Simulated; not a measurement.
# Where Ga_N puts its levels in the gap of GaN (F-43m)

Charge states of Ga_N in GaN (F-43m), set against the band edges. Model: a cell of 54 host atoms with 1 N taken out and 1 Ga put in.

Method: place-levels on r2SCAN runs: charge-transition levels and formation energies with image-charge correction and potential alignment at the atomic sites; PAW set soft_1.

## Step 1: The structure

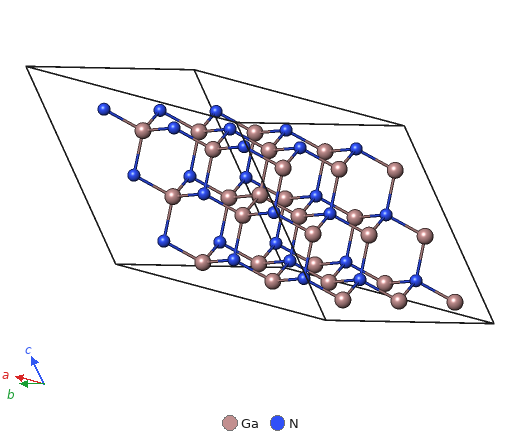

The starting structure, seen from a free direction (gallium pink, nitrogen blue).

The cell holds 54 atoms: 28 Ga and 26 N. Its edges and angles: a = 9.542 Å, b = 9.542 Å, c = 9.542 Å, α = 60.0°, β = 60.0°, γ = 60.0°. It derives from GaN (space group F-43m). Nearest the centre at fractional (0.417, 0.417, 0.417): Ga28 at 0.00 Å, Ga29 at 1.95 Å, Ga45 at 1.95 Å, Ga33 at 1.95 Å, Ga27 at 1.95 Å, N46 at 3.18 Å, N34 at 3.18 Å, N16 at 3.18 Å.

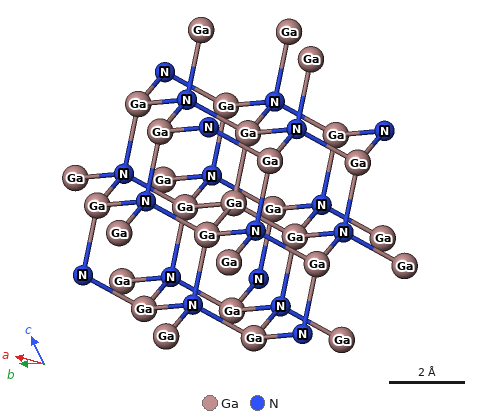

The atoms within 5 Å of the centre.

As a file:

```xyz
54
Lattice="0.0000 6.7473 6.7473 6.7473 0.0000 6.7473 6.7473 6.7473 0.0000" Properties=species:S:1:pos:R:3 pbc="T T T"
Ga    0.0000    0.0000    0.0000
N     1.1245    1.1245    1.1245
Ga    2.2491    2.2491    0.0000
N     3.3736    3.3736    1.1245
Ga    4.4982    4.4982    0.0000
N     5.6227    5.6227    1.1245
Ga    2.2491    0.0000    2.2491
N     3.3736    1.1245    3.3736
Ga    4.4982    2.2491    2.2491
N     5.6227    3.3736    3.3736
Ga    6.7473    4.4982    2.2491
N     7.8718    5.6227    3.3736
Ga    4.4982    0.0000    4.4982
N     5.6227    1.1245    5.6227
Ga    6.7473    2.2491    4.4982
N     7.8718    3.3736    5.6227
Ga    8.9964    4.4982    4.4982
N    10.1209    5.6227    5.6227
Ga    0.0000    2.2491    2.2491
N     1.1245    3.3736    3.3736
Ga    2.2491    4.4982    2.2491
N     3.3736    5.6227    3.3736
Ga    4.4982    6.7473    2.2491
N     5.6227    7.8718    3.3736
Ga    2.2491    2.2491    4.4982
N     3.3736    3.3736    5.6227
Ga    4.4982    4.4982    4.4982
Ga    5.6227    5.6227    5.6227
Ga    6.7473    6.7473    4.4982
N     7.8718    7.8718    5.6227
Ga    4.4982    2.2491    6.7473
N     5.6227    3.3736    7.8718
Ga    6.7473    4.4982    6.7473
N     7.8718    5.6227    7.8718
Ga    8.9964    6.7473    6.7473
N    10.1209    7.8718    7.8718
Ga    0.0000    4.4982    4.4982
N     1.1245    5.6227    5.6227
Ga    2.2491    6.7473    4.4982
N     3.3736    7.8718    5.6227
Ga    4.4982    8.9964    4.4982
N     5.6227   10.1209    5.6227
Ga    2.2491    4.4982    6.7473
N     3.3736    5.6227    7.8718
Ga    4.4982    6.7473    6.7473
N     5.6227    7.8718    7.8718
Ga    6.7473    8.9964    6.7473
N     7.8718   10.1209    7.8718
Ga    4.4982    4.4982    8.9964
N     5.6227    5.6227   10.1209
Ga    6.7473    6.7473    8.9964
N     7.8718    7.8718   10.1209
Ga    8.9964    8.9964    8.9964
N    10.1209   10.1209   10.1209
```

Known beforehand: the electronic dielectric constant, 6.00, and the static one, 10.56, computed on the host (DFPT, PBEsol, on the r2SCAN cell), and a cell off the functional's own equilibrium shifts the ionic part.

The cell's shortest repeat is 9.5 Å.

## Step 2: The runs of each charge state

A transition level is the Fermi level at which two charge states cost the same, so each charge needs its own total energy, at its own relaxed structure.

Each atom starts 0.05 Å or so off its site in a random direction: a symmetric start keeps its symmetry, and would miss off-centre moves and Jahn–Teller distortions. Forces are taken on a 2×2×2 shifted mesh. The cell holds 2 electrons more than the neutral one, with a uniform background that keeps it neutral on the whole.

The sampling was tested on the host first: at the k-points planned (1x1x1 shifted 0.25 0.25 0.25) its energy lies 0.067 eV an atom from the dense-mesh value, so the final energies take a denser sampling.

One of the inputs; charge, spin and start change from state to state.

Input file qm2.relax/input.yaml:

```yaml
crystal:
  lattice:
    - [0.0, 2.24909694, 2.24909694]
    - [2.24909694, 0.0, 2.24909694]
    - [2.24909694, 2.24909694, 0.0]
  atoms:
    - { symbol: Ga, position: [0.0, 0.0, 0.0] }
    - { symbol: "N", position: [0.25, 0.25, 0.25] }
  supercell: [3, 3, 3]
  defects: [{ substitution: { at: 27, symbol: Ga } }]
total_charge: -2
basis:
  ecutwfc: 500
  xc_grid: 2
hamiltonian:
  xc: r2scan
  pseudopotentials: { kind: paw, paw: { folder: soft_1 } }
kpoints:
  mp_grid: { grid: [2, 2, 2], shift: [0.5, 0.5, 0.5] }
scf:
  occupations: { method: fixed }
  max_iter: 60
output:
  forces: true
  charged_corrections: { epsilon: 6.0, static_epsilon: 10.56 }
relax:
  f_tol: 0.02
  max_steps: 80
  random_displacement: { amplitude: 0.05, seed: 7263 }
checkpoint:
  write: "../qm2.relax.run"
  compress: false
  write_wavefunctions: true
  write_every: 100000
```

The run is started by

```bash
> dft run input.yaml --threads 4 --pin off --max-ram 15073MiB --backend cpu --events-out ev --progress --plain --runs-dir out
```

The run of this state that the levels use, under r2SCAN:

Input file qm2.point/input.yaml:

```yaml
crystal:
  checkpoint: "../qm2.relax.run"
  host: checkpoint
total_charge: -2
basis:
  ecutwfc: 500
  xc_grid: 2
hamiltonian:
  xc: r2scan
  pseudopotentials: { kind: paw, paw: { folder: soft_1 } }
kpoints:
  mp_grid: { grid: [2, 2, 2], shift: [0.5, 0.5, 0.5] }
scf:
  occupations: { method: fermi_dirac, width: 0.01 }
  max_iter: 60
output:
  forces: true
  eigenvalues: true
  charged_corrections:
    epsilon: 6.0
    static_epsilon: 10.56
    defect_position: [0.416667, 0.416667, 0.416667]
  eigenstates: { localisation: true }
  populations: true
  band_densities: [{ bands: [v1, v1] }, { bands: [c1, c1] }]
  write_density: true
  write_potential: true
  volumetric_format: npy
checkpoint:
  read: "../qm2.relax.run"
  write: "../qm2.point.run"
  compress: false
  write_wavefunctions: false
  write_every: 100000
```

Relaxations under r2SCAN at a 2×2×2 shifted mesh; times on 4 threads of Arm Neoverse V1, shared host:

| charge | moment (μB) | occupations | outcome | steps | largest displacement against the far atoms (Å) | time |
| --- | --- | --- | --- | --- | --- | --- |
| −2 | 0 | fixed | converged | 6 | 0.19 | 6.4 min |
| −1 | 1 | fixed | converged | 12 | 0.23 | 32 min |
| 0 | 0 | fixed | not converged | 3 | - | 7.6 min |
| 0 | 0 | fermi-dirac | converged | 8 | 0.28 | 9 min |
| +1 | 1 | fixed | converged | 8 | 0.32 | 20 min |
| +2 | 0 | fixed | converged | 6 | 0.38 | 7 min |
| −2 | 2 | fixed | converged | 14 | 0.24 | 36 min |
| 0 | 2 | fixed | converged | 7 | 0.27 | 18 min |
| +2 | 2 | fixed | converged | 9 | 0.38 | 26 min |

Single points under r2SCAN at a 2×2×2 shifted mesh; times on 4 threads of Arm Neoverse V1, shared host:

| charge | moment (μB) | occupations | outcome | time |
| --- | --- | --- | --- | --- |
| −2 | 0 | fermi-dirac | converged | 60 s |
| −1 | 1 | fermi-dirac | converged | 4.5 min |
| 0 | 0 | fermi-dirac | converged | 64 s |
| +1 | 1 | fermi-dirac | converged | 2.3 min |
| +2 | 0 | fermi-dirac | converged | 63 s |
| −2 | 2 | fermi-dirac | converged | 6.3 min |
| 0 | 2 | fermi-dirac | converged | 2.2 min |
| +2 | 2 | fermi-dirac | converged | 6.7 min |

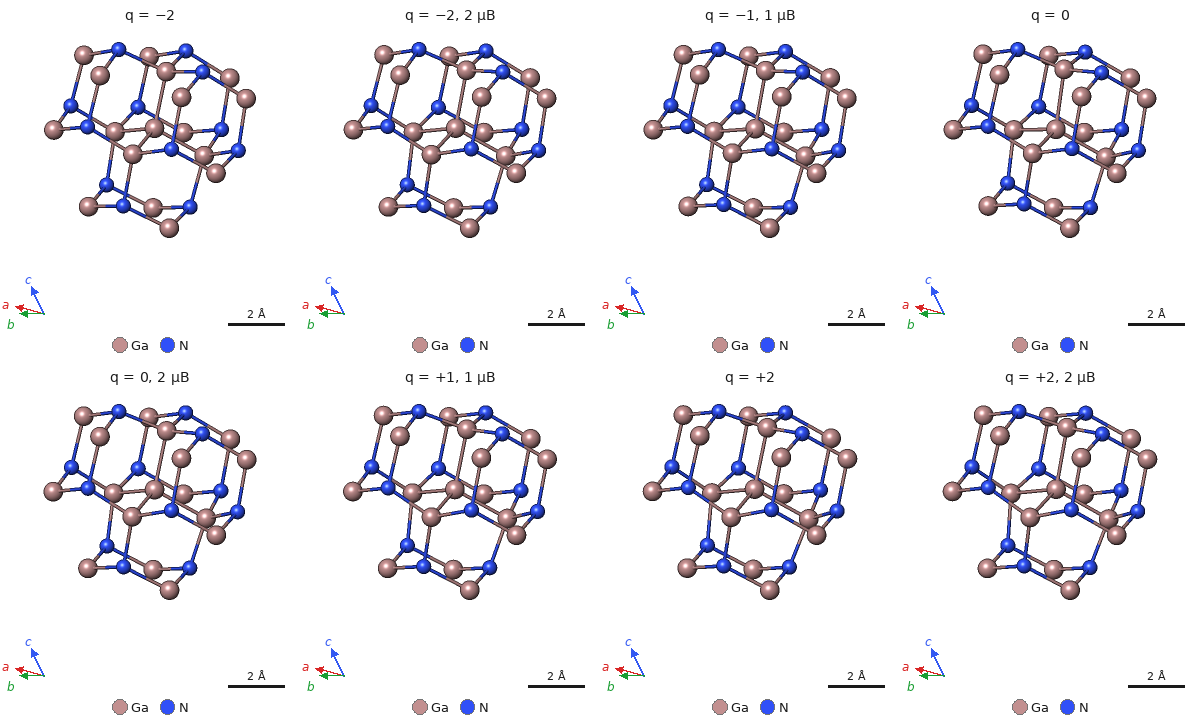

The structures near the centre after relaxation with r2SCAN, by charge.

Distances (Å) from Ga28 to the nearest atoms after relaxation with r2SCAN:

| charge | moment (μB) | 1. | 2. | 3. | 4. | 5. | 6. |
| --- | --- | --- | --- | --- | --- | --- | --- |
| −2 | 0 | Ga 2.13 | Ga 2.13 | Ga 2.13 | Ga 2.14 | N 3.27 | N 3.27 |
| −2 | 2 | Ga 2.16 | Ga 2.18 | Ga 2.20 | Ga 2.20 | N 3.23 | N 3.23 |
| −1 | 1 | Ga 2.15 | Ga 2.16 | Ga 2.19 | Ga 2.19 | N 3.22 | N 3.22 |
| 0 | 0 | Ga 2.16 | Ga 2.22 | Ga 2.22 | Ga 2.24 | N 3.19 | N 3.19 |
| 0 | 2 | Ga 2.21 | Ga 2.21 | Ga 2.21 | Ga 2.22 | N 3.24 | N 3.24 |
| +1 | 1 | Ga 2.26 | Ga 2.26 | Ga 2.26 | Ga 2.28 | N 3.22 | N 3.22 |
| +2 | 0 | Ga 2.31 | Ga 2.31 | Ga 2.31 | Ga 2.32 | N 3.22 | N 3.22 |
| +2 | 2 | Ga 2.28 | Ga 2.31 | Ga 2.35 | Ga 2.35 | N 3.18 | N 3.19 |

[end of part 1 of 2]

[Logs are printed without paths, hosts, clocks, repeated set-up lines and the standing remarks that a program may print on its own settings, such as how far it seeks lower states.]

[Hosts, paths, dates, database ids (printed as entryN), source tags and the programs' standing remarks are cut or masked in the printed files.]

[Where a table of states has a column of steps, it counts the stored structures, which are thinned; the runs took as many ionic steps or more.]

[A defect's name tells the site on which it was built; relaxed atoms can leave that site.]

[For some hosts the program warned that the k-mesh of the response run may be too coarse for force constants and the static dielectric constant; such warnings are not shown here.]
